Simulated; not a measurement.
**Do the potentials matter for GW? AlIn2N3 (Cmc2_1) at Γ**

Wanted: the error that frozen cores and pseudisation leave in GW for AlIn2N3 (Cmc2_1).

Method: G0W0 on PBE, plane waves, several kinds of atomic data.

### Step 1. Set-up

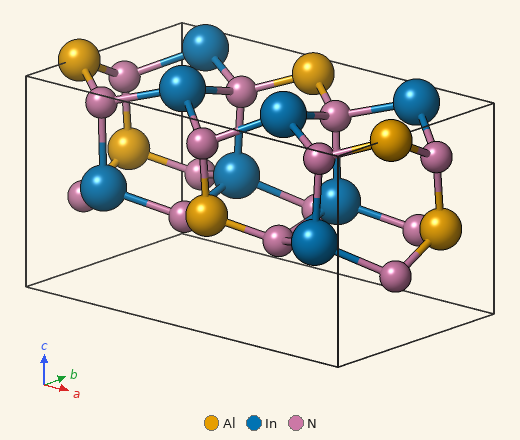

Start, viewed from a free direction; aluminium orange, indium blue, nitrogen pink. This picture shows the conventional cell, with its axes. Some periodic images of atoms are drawn too.

Structure file:

```cif
data_structure
_symmetry_space_group_name_H-M 'P 1'
_symmetry_Int_Tables_number 1
_cell_length_a 5.9398
_cell_length_b 5.9398
_cell_length_c 5.5000
_cell_angle_alpha 90.000
_cell_angle_beta 90.000
_cell_angle_gamma 59.843
_cell_volume 167.79
loop_
_atom_site_label
_atom_site_type_symbol
_atom_site_fract_x
_atom_site_fract_y
_atom_site_fract_z
_atom_site_occupancy
Al1 Al 0.34124 0.65876 0.98922 1
Al2 Al 0.65876 0.34124 0.48922 1
In3 In 0.98830 0.33541 0.98712 1
In4 In 0.66459 0.01171 0.98712 1
In5 In 0.01171 0.66459 0.48712 1
In6 In 0.33541 0.98830 0.48712 1
N7 N 0.96886 0.33296 0.38564 1
N8 N 0.66704 0.03114 0.38564 1
N9 N 0.03114 0.66704 0.88564 1
N10 N 0.33296 0.96886 0.88564 1
N11 N 0.36864 0.63136 0.33727 1
N12 N 0.63136 0.36864 0.83727 1
```

The cell and positions are those that the Materials Project relaxed with its own functionals (PBE, PBE+U or r2SCAN), kept fixed.

### Step 2. PAW set soft_1 data

Now the one-shot GW correction: screening in the RPA, then the self-energy of the levels asked for. This step takes PAW set soft_1 files.

This step: G0W0 on PBE, plane waves, PAW; PAW set soft_1.

input.yaml

```yaml
crystal:
  lattice:
    - [5.1481021059, -2.9628729689, 0.0]
    - [5.1481021059, 2.9628729689, 0.0]
    - [0.0, 0.0, 5.500038]
  atoms:
    - { symbol: Al, position: [0.341243, 0.658757, 0.989218] }
    - { symbol: Al, position: [0.658757, 0.341243, 0.489218] }
    - { symbol: In, position: [0.988295, 0.335413, 0.987121] }
    - { symbol: In, position: [0.664587, 0.011705, 0.987121] }
    - { symbol: In, position: [0.011705, 0.664587, 0.487121] }
    - { symbol: In, position: [0.335413, 0.988295, 0.487121] }
    - { symbol: "N", position: [0.968855, 0.332959, 0.385637] }
    - { symbol: "N", position: [0.667041, 0.031145, 0.385637] }
    - { symbol: "N", position: [0.031145, 0.667041, 0.885637] }
    - { symbol: "N", position: [0.332959, 0.968855, 0.885637] }
    - { symbol: "N", position: [0.368643, 0.631357, 0.337266] }
    - { symbol: "N", position: [0.631357, 0.368643, 0.837266] }
kpoints:
  mp_grid: { grid: [3, 3, 2] }
hamiltonian:
  xc: pbe
  pseudopotentials: { kind: paw, paw: { folder: soft_1 } }
scf:
  occupations: { method: fixed }
gw:
  n_empty_bands: 699
  ecut_chi: 150.0
  qp_bands: [v6, c3]
  qp_kpoints: [[0, 0, 0]]
  screening: { model: contour_deformation }
```

On the command line:

```sh
$ dft run input.yaml --threads 2 --pin off --max-ram 92160MiB --backend cuda --events-out ev --progress --plain --runs-dir out --devices 1 --max-vram 13GiB
```

Numbers of over 12 decimals in the logs are rounded to 6 here.

Output:

```text
GPUs: using 1 of 1 available (devices: 1).
Engine: dft, x86_64-unknown-linux-gnu
Pseudopotentials: kind: paw
Pseudopotential: Al, paw, valence charge 3, recommended cutoff 420 eV (normal), soft_1/Al.paw
Pseudopotential: In, paw, valence charge 13, recommended cutoff 420 eV (normal), soft_1/In.paw
Pseudopotential: N, paw, valence charge 5, recommended cutoff 420 eV (normal), soft_1/N.paw
Functional definition: PBE
  parameter kappa = 0.804
  parameter beta = 0.066725
  exchange = pbe_x(kappa = kappa, mu = beta*pi^2/3)
  correlation = pbe_c(beta = beta)
device memory: the entry about to start is reckoned to put 2.1 GiB on a device that reports 64.0 GiB free (of which the cap on the GPU budget leaves the run 13.0 GiB)
GPU FFT provider: cuFFT
GPU libraries: cuBLAS 13.8.2, cuFFT 12.4.0, cuSOLVER 12.3.4
Crystal: 12 atoms, lattice volume = 167.786 Å³
Basis set: ecut = 420 eV, 3247 PW (Γ)
Bands: 56, of which v1, the nominal top of the filled ones, is band 44 counted from 1 (43 counted from 0)
Symmetry: 4 space group operations
Space group: Cmc21 (ITA 36), of the structure as read, at distance tolerance 5.5e-5 Å
k-points: 8 of 18
Non-local potential: Al, projectors of the file, l = 0: 2, l = 1: 2, l = 2: 1
Non-local potential: In, projectors of the file, l = 0: 2, l = 1: 2, l = 2: 2, l = 3: 1
Non-local potential: N, projectors of the file, l = 0: 2, l = 1: 2, l = 2: 1
PAW form: soft (Blöchl's): semilocal exchange-correlation on the pseudo side does not see the compensation charge
PAW one-centre angular grid: Al, 110 points (default); XC on 64 Gauss nodes
PAW one-centre angular grid: In, 590 points (default); XC on 64 Gauss nodes
PAW one-centre angular grid: N, 110 points (default); XC on 64 Gauss nodes
Initial density: superposition of atomic densities (chi_scale 0.1, normalization cell, long waves kept (reshape's long-wave potential 0.07 eV rms))
Initial wavefunctions: pseudopotential atomic-orbital guess
GPU buffer pool allocated for 64000 grid points (all kernels)
GPU transforms: local potential and band sums: pruned to the plane-wave sphere, on 40×40×40
Functional: x = pbe(κ = 0.804, μ = 0.219515), c = pbe(β = 0.066725)
SCF iter   1: F=—  HF=-25779.365344 eV  |F-HF|=—  |Δ(HF+E_count)|=         —  Δρ=8.78e-2  dr2=1.66e1  ethr=3.10e-3  ⟨swp⟩=5.0  Hψ=1446  notcnv=0  defer=71
preconditioner: auto → Resta (q_TF=auto, 2.450 Å⁻¹)  ε∞=4.3  [insulator: Δε(μ)=1.770 eV  Ē_g=14.854 eV  n_scr=46 (ndim 8)  ℏωp=26.9 eV  f_vac=0.000  ε∞_Penn≈4.3]
SCF iter   2: F=—  HF=-25775.316926 eV  |F-HF|=—  |Δ(HF+E_count)|=    4.05e0  Δρ=3.78e-2  dr2=1.37e0  ethr=3.10e-3  ⟨swp⟩=3.0  Hψ=943  notcnv=0  defer=78
SCF iter   3: F=—  HF=-25775.094413 eV  |F-HF|=—  |Δ(HF+E_count)|=   2.23e-1  Δρ=1.78e-2  dr2=4.17e-1  ethr=1.56e-3  ⟨swp⟩=2.0  Hψ=428  notcnv=0  defer=76
SCF iter   4: F=—  HF=-25775.046140 eV  |F-HF|=—  |Δ(HF+E_count)|=   4.83e-2  Δρ=2.15e-3  dr2=9.32e-3  ethr=4.74e-4  ⟨swp⟩=2.6  Hψ=566  notcnv=0  defer=80
SCF iter   5: F=—  HF=-25775.051105 eV  |F-HF|=—  |Δ(HF+E_count)|=   4.97e-3  Δρ=1.16e-3  dr2=2.16e-3  ethr=1.06e-5  ⟨swp⟩=2.0  Hψ=744  notcnv=0  defer=80
SCF iter   6: F=—  HF=-25775.052494 eV  |F-HF|=—  |Δ(HF+E_count)|=   1.39e-3  Δρ=8.53e-4  dr2=1.41e-3  ethr=2.45e-6  ⟨swp⟩=2.0  Hψ=677  notcnv=0  defer=80
SCF iter   7: F=—  HF=-25775.052331 eV  |F-HF|=—  |Δ(HF+E_count)|=   1.63e-4  Δρ=1.47e-4  dr2=4.02e-5  ethr=1.60e-6  ⟨swp⟩=2.0  Hψ=567  notcnv=0  defer=79
SCF iter   8: F=—  HF=-25775.052382 eV  |F-HF|=—  |Δ(HF+E_count)|=   5.10e-5  Δρ=2.92e-5  dr2=1.07e-6  ethr=4.56e-8  ⟨swp⟩=2.0  Hψ=675  notcnv=0  defer=45
SCF iter   9: F=-25775.052383 eV  HF=-25775.052383 eV  |F-HF|=4.35e-8  |Δ(HF+E_count)|=   1.34e-6  Δρ=4.76e-6  dr2=3.66e-8  ethr=1.14e-10  ⟨swp⟩=9.8  Hψ=2127  notcnv=0
SCF 1 converged in 9 iterations: F = -25775.052383 eV  dr2 = 3.66e-8
[...]
device memory: the entry about to start is reckoned to put 2.6 GiB on a device that reports 64.0 GiB free (of which the cap on the GPU budget leaves the run 13.0 GiB)
NSCF: frozen V_eff on 8 k-points
[...]
device memory: the entry about to start is reckoned to put 6.7 GiB on a device that reports 64.0 GiB free (of which the cap on the GPU budget leaves the run 13.0 GiB)
NSCF: frozen V_eff on 8 k-points
G₀W₀ screening: q 1/8
[... further progress lines ...]
device memory: the entry about to start is reckoned to put 0.9 GiB on a device that reports 63.9 GiB free (of which the cap on the GPU budget leaves the run 13.0 GiB)
NSCF: frozen V_eff on 1 k-points
device memory: the entry about to start is reckoned to put 0.9 GiB on a device that reports 63.9 GiB free (of which the cap on the GPU budget leaves the run 13.0 GiB)
NSCF: frozen V_eff on 1 k-points
device memory: the entry about to start is reckoned to put 0.9 GiB on a device that reports 63.9 GiB free (of which the cap on the GPU budget leaves the run 13.0 GiB)
NSCF: frozen V_eff on 1 k-points
device memory: the entry about to start is reckoned to put 0.9 GiB on a device that reports 63.9 GiB free (of which the cap on the GPU budget leaves the run 13.0 GiB)
NSCF: frozen V_eff on 1 k-points
device memory: the entry about to start is reckoned to put 0.9 GiB on a device that reports 63.9 GiB free (of which the cap on the GPU budget leaves the run 13.0 GiB)
NSCF: frozen V_eff on 1 k-points
device memory: the entry about to start is reckoned to put 0.9 GiB on a device that reports 63.9 GiB free (of which the cap on the GPU budget leaves the run 13.0 GiB)
NSCF: frozen V_eff on 1 k-points
SCF converged after 9 iterations
Free energy (F): -25775.052383 eV
Harris-Foulkes:  -25775.052383 eV  (|F-HF|=4.35e-8)
Internal energy: -25775.052383 eV  (E = F + TS)
E sigma→0 (E₀):  -25775.052383 eV
Fermi energy:    8.626696 eV
--- Per-component energies (eV) ---
  E_band       = 1.392991
  E_kinetic    = 1693.921397
  E_local      = -5478.931099  (includes V_loc(G=0)·N_el)
  E_nonlocal   = 1542.926057
  E_hartree    = 2179.045279
  E_xc         = -1000.224384
  E_vxc        = -864.059440  (∫ρ·V_xc dr)
  E_paw        = -18553.973756  (= ΣΔE_a)
  E_vpaw       = -1250.561531  (= ΣTr[D̂ρ^β])
  E_aug_tail   = 0.005416  (compensation charges beyond the density's cutoff)
  E_ewald      = -6157.821293
  E_smearing   = -0.000000  (= −TS)
  E_closure    = 0.000000  (closes the sum)
  Σ components = -25775.052383   (vs F -25775.052383, Δ=0.00e0)
--- Band table (eV; the first three rows and the last of 8) ---
  k-point 0: bands = [... 40 lower, 8.0415, 8.5809, 8.6145, 8.6267, 9.5057, 12.0490, 13.6036, 13.9625, ... 8 higher]
  k-point 1: bands = [... 40 lower, 8.3054, 8.3054, 8.3982, 8.3982, 11.7696, 11.7696, 14.4676, 14.4676, ... 8 higher]
  k-point 2: bands = [... 40 lower, 7.5212, 7.8800, 8.2968, 8.3259, 11.2442, 13.0118, 13.1732, 13.8129, ... 8 higher]
  k-point 7: bands = [... 40 lower, 7.6280, 7.6280, 7.9289, 7.9289, 12.6310, 12.6310, 12.7848, 12.7848, ... 8 higher]
--- G₀W₀: contour deformation, 7 samples at zero and on the imaginary axis and 1 off it, 18 q-points, 699 empty bands' worth ---
  eigenvalues of the whole cell's RPA ε∞ on this k-mesh (on a slab, of 1 + 4πα/V) = 14.0882, 14.4728, 14.8089; static W/v taken at q = 0 is 0.069581
  bands read: the sum over 743 bands ends inside a degenerate multiplet in 4 slots, whose members it reads at an even weight; the widest, k=1: bands 743 to 744 (counted from 1) at 1/2 each
    ik  band        ε_KS         Σx   Σc(E_QP)       V_xc       Z   E_QP_lin       E_QP  E_QP is
     0    39      6.6596   -20.7745     3.7335   -16.4872  0.6816     6.0758     6.1058  root
     0    40      8.0263   -21.4382     3.1238   -17.8606  0.6987     7.5559     7.5725  root
     0    41      8.0415   -21.3599     3.0914   -17.8186  0.6988     7.5753     7.5916  root
     0    42      8.5809   -21.7508     3.1306   -18.2087  0.6985     8.1564     8.1694  root
     0    43      8.6145   -21.7261     2.9429   -18.3923  0.7008     8.2121     8.2235  root
     0    44      8.6267   -21.9303     2.9617   -18.5828  0.7005     8.2299     8.2409  root
     0    45      9.5057   -11.1901    -3.3393   -14.7419  0.7371     9.7209     9.7183  root
     0    46     12.0490    -9.8468    -4.4245   -14.5901  0.7436    12.3750    12.3678  root
     0    47     13.6036    -7.3595    -4.4205   -11.9269  0.7456    13.7519    13.7505  root
```

Wall time 13 s (1 × NVIDIA H100 80GB HBM3 (shared by 6 runs) with 2 threads of AMD EPYC 7R13 (Zen 3), shared host); peak memory 1.7 GiB; 20 s of CPU time.

In the SCF lines HF is the Harris–Foulkes energy and dr2 the Hartree energy of the density residual, in eV; the loop may stop once dr2 is under the threshold and the program's other checks hold. Hψ counts applications of the Hamiltonian.

Numbers from this step:

- bands summed: 743
- RPA ε∞ on this mesh (eigenvalues): 14.09, 14.47, 14.81
- plane waves in the screening matrix: 689
- q-points in the mesh: 18
- least direct G0W0 gap on the computed points: 1.477 eV

### Step 3. Hard PAW data

This step: G0W0 on PBE, plane waves, PAW.

Edit input.yaml of step 2 so:

```diff
@@ -22,3 +22,3 @@
   xc: pbe
-  pseudopotentials: { kind: paw, paw: { folder: soft_1 } }
+  pseudopotentials: { kind: paw, source: dft }
 scf:
```

Output:

```text
GPUs: using 1 of 1 available (devices: 1).
[...]
GPU FFT provider: cuFFT
GPU libraries: cuBLAS 13.8.2, cuFFT 12.4.0, cuSOLVER 12.3.4
Crystal: 12 atoms, lattice volume = 167.786 Å³
Basis set: ecut = 900 eV, 10301 PW (Γ)
Bands: 82, of which v1, the nominal top of the filled ones, is band 68 counted from 1 (67 counted from 0)
[... 1 set-up line left out ...]
[...]
k-points: 8 of 18
[...]
GPU buffer pool allocated for 194400 grid points (all kernels)
[...]
SCF iter   1: F=—  HF=-43042.890967 eV  |F-HF|=—  |Δ(HF+E_count)|=         —  Δρ=8.60e-2  dr2=1.49e1  ethr=3.10e-3  ⟨swp⟩=5.0  Hψ=1994  notcnv=0  defer=93
[...]
SCF iter   9: F=-43039.422694 eV  HF=-43039.422694 eV  |F-HF|=6.54e-8  |Δ(HF+E_count)|=   3.34e-6  Δρ=7.32e-6  dr2=8.64e-8  ethr=7.35e-11  ⟨swp⟩=10.8  Hψ=3203  notcnv=0
SCF 1 converged in 9 iterations: F = -43039.422694 eV  dr2 = 8.64e-8
[...]
NSCF: frozen V_eff on 8 k-points
[...]
G₀W₀ screening: q 1/8
[... further progress lines ...]
[...]
SCF converged after 9 iterations
Free energy (F): -43039.422694 eV
[...]
Internal energy: -43039.422694 eV  (E = F + TS)
E sigma→0 (E₀):  -43039.422694 eV
Fermi energy:    10.203540 eV
[...]
--- Band table (eV; the first three rows and the last of 8) ---
  k-point 0: bands = [... 64 lower, 9.6176, 10.1584, 10.1915, 10.2035, 11.0893, 13.6280, 15.1817, 15.5390, ... 10 higher]
  k-point 1: bands = [... 64 lower, 9.8818, 9.8818, 9.9743, 9.9743, 13.3507, 13.3507, 16.0473, 16.0473, ... 10 higher]
  k-point 2: bands = [... 64 lower, 9.0974, 9.4559, 9.8735, 9.9030, 12.8261, 14.5921, 14.7521, 15.3917, ... 10 higher]
  k-point 7: bands = [... 64 lower, 9.2044, 9.2044, 9.5049, 9.5049, 14.2102, 14.2102, 14.3643, 14.3643, ... 10 higher]
[...]
0    63      8.2343   -20.7883     3.7305   -16.5058  0.6829     7.6531     7.6824  root
     0    64      9.6022   -21.4433     3.1230   -17.8696  0.6998     9.1354     9.1515  root
     0    65      9.6176   -21.3629     3.0915   -17.8250  0.6998     9.1554     9.1711  root
     0    66     10.1584   -21.7522     3.1264   -18.2156  0.6995     9.7354     9.7481  root
     0    67     10.1915   -21.7270     2.9412   -18.3992  0.7018     9.7939     9.8048  root
     0    68     10.2035   -21.9301     2.9609   -18.5890  0.7016     9.8128     9.8233  root
     0    69     11.0893   -11.1706    -3.3423   -14.7238  0.7382    11.3029    11.3003  root
     0    70     13.6280    -9.8342    -4.4131   -14.5822  0.7446    13.9707    13.9628  root
     0    71     15.1817    -7.3520    -4.4204   -11.9267  0.7466    15.3375    15.3360  root
```

It took 28 s on 1 × NVIDIA H100 80GB HBM3 (shared by 6 runs) with 2 threads; peak memory 2.8 GiB.

Numbers from this step:

```yaml
bands_summed: 767
rpa_eps_infinity_on_this_mesh_eigenvalues: 13.95, 14.30, 14.63
plane_waves_in_the_screening_matrix: 689
q_points_in_the_mesh: 18
least_direct_g0w0_gap_on_the_computed_points: 1.477 eV
```

### Step 4. Norm-conserving data

This step: G0W0 on PBE, plane waves, norm-conserving pseudopotentials.

Edit input.yaml of step 3 so:

```diff
@@ -22,3 +22,3 @@
   xc: pbe
-  pseudopotentials: { kind: paw, source: dft }
+  pseudopotentials: { kind: nc }
 scf:
```

Output:

```text
GPUs: using 1 of 1 available (devices: 1).
[...]
GPU FFT provider: cuFFT
GPU libraries: cuBLAS 13.8.2, cuFFT 12.4.0, cuSOLVER 12.3.4
Crystal: 12 atoms, lattice volume = 167.786 Å³
Basis set: ecut = 1240 eV, 16635 PW (Γ)
Bands: 56, of which v1, the nominal top of the filled ones, is band 44 counted from 1 (43 counted from 0)
[... 1 set-up line left out ...]
[...]
k-points: 8 of 18
[...]
0    42      8.7207   -21.7543     3.1153   -18.2086  0.6986     8.2758     8.2903  root
     0    43      8.7535   -21.7289     2.9261   -18.3902  0.7009     8.3279     8.3408  root
     0    44      8.7654   -21.9319     2.9436   -18.5788  0.7006     8.3433     8.3559  root
     0    45      9.6465   -11.1797    -3.3287   -14.7393  0.7374     9.8807     9.8775  root
     0    46     12.1839    -9.8449    -4.4077   -14.6030  0.7439    12.5431    12.5343  root
     0    47     13.7410    -7.3480    -4.4341   -11.9246  0.7458    13.8847    13.8835  root
[key lines of the parts left out:]
SCF converged after 10 iterations
Free energy (F): -9336.721724 eV
Fermi energy:    8.765397 eV
```

Wall time 21 s (1 × NVIDIA H100 80GB HBM3 (shared by 6 runs) with 2 threads); peak memory 3.6 GiB.

This step gave:

- bands summed: 743
- RPA ε∞ on this mesh (eigenvalues): 14.10, 14.46, 14.78
- plane waves in the screening matrix: 689
- least direct G0W0 gap on the computed points: 1.522 eV

### Step 5. All-electron data

This step: G0W0 on PBE, plane waves, all-electron datasets made for the crystal.

Edit input.yaml of step 4 so:

```diff
@@ -22,3 +22,3 @@
   xc: pbe
-  pseudopotentials: { kind: nc }
+  pseudopotentials: { kind: all_electron }
 scf:
```

Output:

```text
GPUs: using 1 of 1 available (devices: 1).
[...]
GPU FFT provider: cuFFT
GPU libraries: cuBLAS 13.8.2, cuFFT 12.4.0, cuSOLVER 12.3.4
Crystal: 12 atoms, lattice volume = 167.786 Å³
Basis set: ecut = 2805 eV, 56607 PW (Γ), exchange–correlation on 216×216×192 points (8 copies of the dense FFT grid, shifted against one another)
Bands: 159, of which v1, the nominal top of the filled ones, is band 132 counted from 1 (131 counted from 0)
[...]
0   130     13.5667   -21.7473     3.1229   -18.2111  0.6998    13.1402    13.1534  root
     0   131     13.5998   -21.7215     2.9378   -18.3939  0.7021    13.1987    13.2100  root
     0   132     13.6119   -21.9242     2.9576   -18.5832  0.7018    13.2176    13.2285  root
     0   133     14.4986   -11.1758    -3.3489   -14.7298  0.7384    14.7062    14.7037  root
     0   134     17.0368    -9.8424    -4.4190   -14.5917  0.7448    17.3748    17.3670  root
     0   135     18.5897    -7.3481    -4.4243   -11.9233  0.7468    18.7421    18.7406  root
[key lines of the parts left out:]
SCF converged after 10 iterations
Free energy (F): -662344.103597 eV
Fermi energy:    13.611913 eV
```

Run time: 1.7 min. Hardware: 1 × NVIDIA H100 80GB HBM3 (shared by 6 runs) with 2 threads; peak memory 11 GiB; 2.5 min of CPU time.

This step gave:

* bands summed: 831
* RPA ε∞ on this mesh (eigenvalues): 13.93, 14.28, 14.60
* plane waves in the screening matrix: 689
* least direct G0W0 gap on the computed points: 1.475 eV

### Step 6. The levels at Γ

PBE levels at Γ, in eV from the top filled level at Γ, which need not be the valence top:

```tsv
band	PAW set soft_1	hard PAW	norm-conserving	all-electron
v6	-1.967	-1.969	-1.972	-1.969
v5	-0.600	-0.601	-0.602	-0.601
v4	-0.585	-0.586	-0.588	-0.586
v3	-0.046	-0.045	-0.045	-0.045
v2	-0.012	-0.012	-0.012	-0.012
v1	0.000	0.000	0.000	0.000
c1	0.879	0.886	0.881	0.887
c2	3.422	3.425	3.418	3.425
c3	4.977	4.978	4.976	4.978
```

G0W0 levels at Γ, in eV from the top filled level at Γ, which need not be the valence top:

```tsv
band	PAW set soft_1	hard PAW	norm-conserving	all-electron
v6	-2.135	-2.141	-2.129	-2.140
v5	-0.668	-0.672	-0.665	-0.671
v4	-0.649	-0.652	-0.648	-0.651
v3	-0.072	-0.075	-0.066	-0.075
v2	-0.017	-0.018	-0.015	-0.018
v1	0.000	0.000	0.000	0.000
c1	1.477	1.477	1.522	1.475
c2	4.127	4.139	4.178	4.139
c3	5.510	5.513	5.528	5.512
```

Times are wall times on 1 × NVIDIA H100 80GB HBM3 (shared by 6 runs) with 2 threads of AMD EPYC 7R13 (Zen 3), shared host, good to a factor of about two.

```tsv
data	cutoff (eV)	plane waves	electrons	time	host memory (GiB)
PAW set soft_1	420	3247	88.0	13 s	1.7
hard PAW	900	10301	136.0	28 s	2.8
norm-conserving	1240	16635	88.0	21 s	3.6
all-electron	2805	56607	264.0	1.7 min	11
```

### Step 7. What came out

* PAW set soft_1: direct gap at Γ 1.48 eV (start 0.88 eV)
* hard PAW: direct gap at Γ 1.48 eV (start 0.89 eV)
* norm-conserving: direct gap at Γ 1.52 eV (start 0.88 eV)
* all-electron: direct gap at Γ 1.48 eV (start 0.89 eV)
* settings: 3×3×2 mesh, 699 empty bands, screening to 150 eV

In words: Against the all-electron run, the direct G0W0 gap at Γ differs by +0.002 eV (PAW set soft_1), +0.002 eV (hard PAW) and +0.05 eV (norm-conserving), and the starting gap by −0.01, −0.001 and −0.01 eV. The largest difference in any level is +0.05 eV, for c1 on norm-conserving data. All runs share mesh, empty bands and screening cutoff, which are modest; harder data converge more slowly in bands, so part of the differences is basis error. The many-body steps are scalar-relativistic: spin-orbit coupling is not in them.

[Paths, hosts, dates, memory and timing lines, banners, echoed tables and standing remarks are left out of the program output.]

[Logs are printed without paths, hosts, clocks, repeated set-up lines and the standing remarks that a program may print on its own settings, such as how far it seeks lower states.]

[Runs of the session that timed out or met a known fault of the program may be left out.]

[Cells called generated may have been cut or substituted from an entry of the Crystallography Open Database or the Materials Project.]

[Hosts, paths, dates, database ids (printed as entryN), source tags and the programs' standing remarks are cut or masked in the printed files.]
